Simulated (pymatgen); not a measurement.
# X-ray and neutron powder patterns of Ba₂Ni₃N₂

Ba₂Ni₃N₂, orthorhombic, space group Aea2 (No. 41); a = 7.433 Å, b = 10.447 Å and c = 7.053 Å (computed by DFT). The two patterns below are simulations from the same structure, for Cu Kα₁ radiation (1.5406 Å) and neutrons of 2.41 Å (without magnetic scattering). The axis d doesn’t depend on the wavelength, so lines of the same planes stand at the same place.

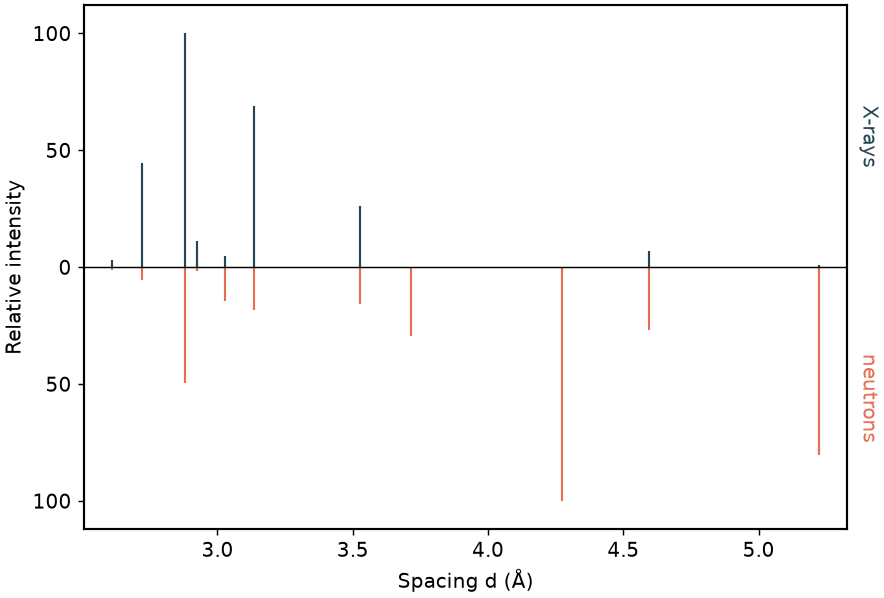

In the range that both cover, (131) (d = 2.879 Å) is the strongest line with X-rays and (120) (d = 4.274 Å) with neutrons. (020) goes from 1 % with X-rays to 80 % with neutrons. (131) goes from 100 % with X-rays to 49 % with neutrons. X-rays scatter from electrons, so Ba with 56 of them outweighs N with 7, and the atoms' scattering falls off towards small d. Neutrons scatter from nuclei, without such a fall-off, and with scattering lengths that have nothing to do with the number of electrons: 5.1 fm for Ba, 10.3 fm for Ni and 9.4 fm for N. Both patterns are scaled to their strongest line in the range shown; lines under about 0.5 % are missing. The structure is taken as given: this run doesn't tell whether it is the form that the compound takes at room conditions.

Wall times of the underlying runs (pymatgen, Ba2Ni3N2), all on 1 thread of Arm Neoverse V1, shared host:

| run | wall time |
| --- | --- |
| X-ray powder pattern | 1.4 s |
| neutron powder pattern | 1.4 s |
